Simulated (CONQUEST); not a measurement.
**Run report: Ti$_{2}$Zn, single-point calculation**

- system: Ti$_{2}$Zn (6 atoms in the cell)
- method: Kohn-Sham DFT of a periodic cell, PBE, PseudoDojo NC PBE, no spin polarisation (CONQUEST 1.3)

The structure derives from a Materials Project entry. It belongs to a series of runs on one base structure; here: atoms moved at random by about 0.05 A.

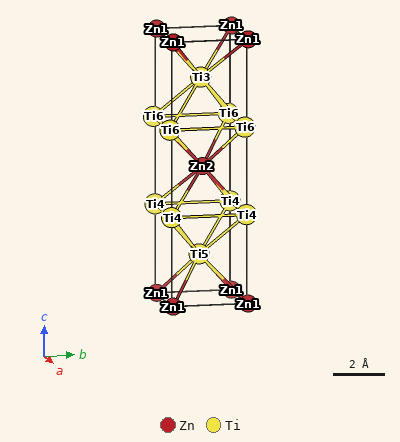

Figure 1. The structure (ball-and-stick view of the cell of the calculation, seen slightly off an axis; atoms are numbered from 1 in the order of the input).

Input file
```
IO.Title Ti2Zn
IO.Coordinates coords.dat
IO.FractionalAtomicCoords T
IO.Iprint 2
IO.Iprint_init 1
General.NumberOfSpecies 2
General.PseudopotentialType hamann
AtomMove.TypeOfRun static
AtomMove.FullStress T
Grid.GridCutoff 150
DM.SolutionMethod diagon
Diag.MPMesh T
Diag.GammaCentred T
Diag.MPMeshX 9
Diag.MPMeshY 9
Diag.MPMeshZ 3
Diag.kT 0.00183747
minE.SCTolerance 1e-6
SC.MaxIters 100
IO.AtomChargeOutput T
%block ChemicalSpeciesLabel
1 65.390 Zn
2 47.880 Ti
%endblock
```

Machine: 1 thread of AMD EPYC (Zen 5), 16 GiB of memory available, shared host.

Launch command:
```bash
Conquest
```

The program's output
```
Simulation cell dimensions:     5.7089 a0 x     5.7089 a0 x    20.0015 a0

      Atomic coordinates (a0)
         Atom         X         Y         Z  Species
            1    0.0525    0.1106    0.0033        1
            2    2.9070    2.9650   10.0041        1
            3    2.7468    2.8721   16.7110        2
            4    5.6013    0.0177    6.7102        2
            5    2.7487    2.7488    3.3357        2
            6    5.6032    5.6033   13.3365        2

         Monkhorst-Pack mesh:   9 x   9 x   3 gamma-centred
        This calculation includes non-local pseudopotentials,
         with a maximum core radius of      8.22691935

    Job title: Ti2Zn
    Job to be run: static calculation

    Ground state search:
      Support functions represented with PAO basis
      1:1 PAO to SF mapping
      Non-spin-polarised electrons
      Solving for the K matrix using diagonalisation
      Using Fermi-Dirac smearing

    Integration grid size:     32 x   32 x  120

    Integration grid spacing:  0.178 a0 x 0.178 a0 x 0.167 a0

    Number of species:  2
    --------------------------------------------------------
    |   #  mass (au)  Charge (e)  SF Rad (a0)  NSF  Label  |
    --------------------------------------------------------
    |   1     65.390      20.000        6.601   19  Zn     |
    |   2     47.880      12.000        8.563   19  Ti     |
    --------------------------------------------------------
          SCF tolerance:                 0.00000100
          SCF iterations:               100

    The functional used will be GGA PBE96

           radial cut-off to be used is taken to be max PAO cut-off radius for this species:    6.252882

           greatest ang. mom. for making density from PAOs:  2

           radial cut-off to be used is taken to be max PAO cut-off radius for this species:    8.226919

           greatest ang. mom. for making density from PAOs:  2
    Minimum blocs/proc is     1920. Maximum blocs/proc is     1920
    set_atom_dens: In set_atomic_density, electrons :      88.000000000000
 matrix_size & matrix_size_padH =          114         114

    Screened ion int: energy:    -542.560635000618 Ha

    new_SC_potl: Starting.  Tolerance:  0.10000E-05

    PulayMixSC: Starting Pulay mixing, A_up =  0.500 A_dn =  0.500
    PulayMixSC: Spin non-polarised calculation.
          Harris-Foulkes Energy            :      -655.596783885751506 Ha
          GroundState Energy (E-(1/2)TS)   :      -655.597881392094450 Ha
          Free Energy (E-TS)               :      -655.598978898437281 Ha
          DFT Total Energy                 :      -655.231015158586843 Ha
          Total number of electrons        :        88.000000000000313
    PulayMixSC: Pulay iteration     1 residual:              0.23820E-02
          Harris-Foulkes Energy            :      -655.565739028892040 Ha
          GroundState Energy (E-(1/2)TS)   :      -655.566410206854584 Ha
          Free Energy (E-TS)               :      -655.567081384817129 Ha
          DFT Total Energy                 :      -655.248724265362171 Ha
          Total number of electrons        :        88.000054857797764
    PulayMixSC: Pulay iteration     2 residual:              0.17718E-02
          Harris-Foulkes Energy            :      -655.495113200829792 Ha
          GroundState Energy (E-(1/2)TS)   :      -655.496226085293870 Ha
          Free Energy (E-TS)               :      -655.497338969757834 Ha
          DFT Total Energy                 :      -655.462714398180765 Ha
          Total number of electrons        :        88.000066584157949
    PulayMixSC: Pulay iteration     3 residual:              0.62035E-03
          Harris-Foulkes Energy            :      -655.495558949260726 Ha
          GroundState Energy (E-(1/2)TS)   :      -655.496526956150660 Ha
          Free Energy (E-TS)               :      -655.497494963040594 Ha
          DFT Total Energy                 :      -655.405517055831638 Ha
          Total number of electrons        :        88.000080015205029
    PulayMixSC: Pulay iteration     4 residual:              0.10144E-02
          Harris-Foulkes Energy            :      -655.490089566533243 Ha
          GroundState Energy (E-(1/2)TS)   :      -655.491047965105963 Ha
          Free Energy (E-TS)               :      -655.492006363678797 Ha
          DFT Total Energy                 :      -655.478667361479097 Ha
          Total number of electrons        :        88.000082631016753
    PulayMixSC: Pulay iteration     5 residual:              0.40398E-03
          Harris-Foulkes Energy            :      -655.488808027809796 Ha
          GroundState Energy (E-(1/2)TS)   :      -655.489790677330120 Ha
          Free Energy (E-TS)               :      -655.490773326850558 Ha
          DFT Total Energy                 :      -655.488699562458578 Ha
          Total number of electrons        :        88.000103628757856
    PulayMixSC: Pulay iteration     6 residual:              0.58328E-04
          Harris-Foulkes Energy            :      -655.488780381195284 Ha
          GroundState Energy (E-(1/2)TS)   :      -655.489760748793969 Ha
          Free Energy (E-TS)               :      -655.490741116392655 Ha
          DFT Total Energy                 :      -655.488743559981003 Ha
          Total number of electrons        :        88.000101997537172
    PulayMixSC: Pulay iteration     7 residual:              0.17859E-04
          Harris-Foulkes Energy            :      -655.488776624912362 Ha
          GroundState Energy (E-(1/2)TS)   :      -655.489754548495739 Ha
          Free Energy (E-TS)               :      -655.490732472079117 Ha
          DFT Total Energy                 :      -655.488774780293170 Ha
          Total number of electrons        :        88.000103564355470
    PulayMixSC: Pulay iteration     8 residual:              0.39798E-05
          Harris-Foulkes Energy            :      -655.488775169742439 Ha
          GroundState Energy (E-(1/2)TS)   :      -655.489753694916885 Ha
          Free Energy (E-TS)               :      -655.490732220091331 Ha
          DFT Total Energy                 :      -655.488775080092751 Ha
          Total number of electrons        :        88.000103625990732
    PulayMixSC: Pulay iteration     9 residual:              0.12418E-05
          Harris-Foulkes Energy            :      -655.488775266306675 Ha
          GroundState Energy (E-(1/2)TS)   :      -655.489753644474717 Ha
          Free Energy (E-TS)               :      -655.490732022642760 Ha
          DFT Total Energy                 :      -655.488775215437272 Ha
          Total number of electrons        :        88.000103893624683
    PulayMixSC: Pulay iteration    10 residual:              0.78851E-06
    PulayMixSC: Reached SCF tolerance of  0.78851E-06 after     10 iterations
      | Number of electrons      =        88.000104
      |* band energy as 2Tr[K.H] =      -128.196481895175907 Ha
      |  screened ion-ion energy =      -542.560635000618277 Ha
      |  Ha correction           =         5.502348609957251 Ha
      |  XC correction           =         9.765986713503228 Ha
      | GS Energy as E-(1/2)TS   =      -655.489753644474717 Ha
      | Free Energy as E-TS      =      -655.490732022642760 Ha
      |* Harris-Foulkes energy   =      -655.488775266306675 Ha
      |* DFT total energy        =      -655.488775215437272 Ha
      |  estimated accuracy      =        -0.000000050869403 Ha

    force: Forces on atoms (Ha/a0)
    force:  Atom   X              Y              Z
    force:     1  -0.0089296007  -0.0086524278   0.0007548954
    force:     2  -0.0089296058  -0.0086522280   0.0007583349
    force:     3   0.0045267123  -0.0025757919   0.0034454135
    force:     4   0.0045263225  -0.0025758781   0.0034511561
    force:     5   0.0042992180   0.0111144430  -0.0039940369
    force:     6   0.0042996083   0.0111151360  -0.0039889893

    force: Maximum force :        0.01111514(Ha/a0) on atom         6 in y direction
    force: Force Residual:        0.01083426 Ha/a0
    force: Total stress:         -3.37970585    -0.23901581     0.03566838 GPa
                            -0.23901581    -3.41861810     0.39641768
                             0.03566838     0.39641768    -4.85537553
    force: Average pressure:      3.88456649 GPa

    force: Finished force
    get_E_and_F: Change in energy during last step of electronic optimisation: -0.96564E-07

    BIBLIOGRAPHY: Please consider citing the following references in the conquest.bib file

    CONQUEST:         Bowler2002pt, Miyazaki2004, Nakata2020
    Basis:            Bowler2019
    DM:               Bowler:2006xr
    Pseudopotentials: Hamann2013, Bowler2019
    XC functional:    Perdew1996
```

File coords.dat
```
    5.7089104704     0.0000000000     0.0000000000
    0.0000000000     5.7089104704     0.0000000000
    0.0000000000     0.0000000000    20.0015075894
6
  0.0091970000   0.0193720000   0.0001650000 1 T T T
  0.5091970000   0.5193720000   0.5001650000 1 T T T
  0.4811420000   0.5030970000   0.8354850000 2 T T T
  0.9811420000   0.0030970000   0.3354850000 2 T T T
  0.4814835000   0.4814945000   0.1667725000 2 T T T
  0.9814835000   0.9814945000   0.6667725000 2 T T T
```

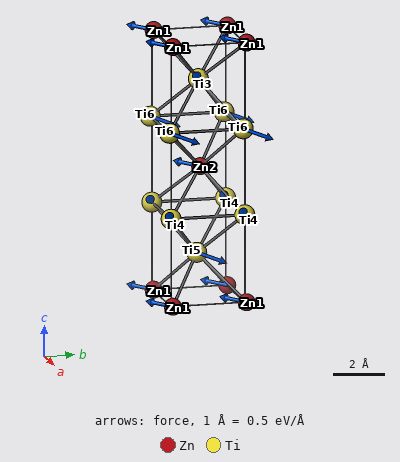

Figure 2. Forces on the atoms as blue arrows (ball-and-stick view of the cell of the calculation, seen slightly off an axis; atoms are numbered from 1 in the order of the input). The largest act on Ti5, Ti6 (0.65 eV/Å); Zn1, Zn2 (0.64 eV/Å); Ti3, Ti4 (0.32 eV/Å). The geometry is not a stationary point of this energy.

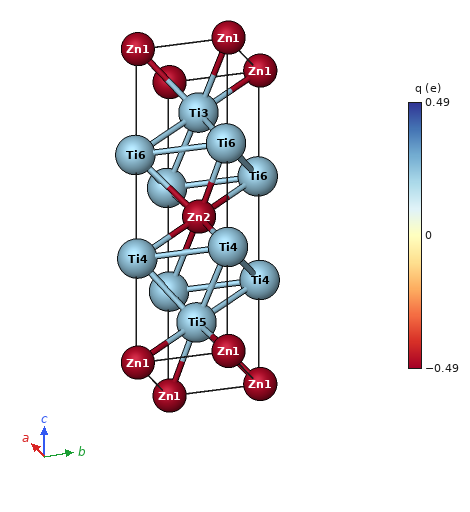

Figure 3. Mulliken charges, as the colour of each atom (ball-and-stick view of the cell of the calculation, seen at an oblique angle; atoms are numbered from 1 in the order of the input). By element: Zn −0.47 and Ti +0.23 to +0.24 e.

Results in brief

| quantity | value |
| --- | --- |
| outcome | converged |
| space group (tolerance 0.01 Å) | P1 (1) |
| electrons treated | 88 |
| free energy | −17836.8115 eV |
| Fermi energy | −6.559 eV |
| gap on the k-point mesh | none (metallic) |
| pressure | 3.88 GPa |
| largest force (length of the vector) | 0.646 eV/Å |
| wall time | 2.4 min |
| peak memory | 1.8 GiB |
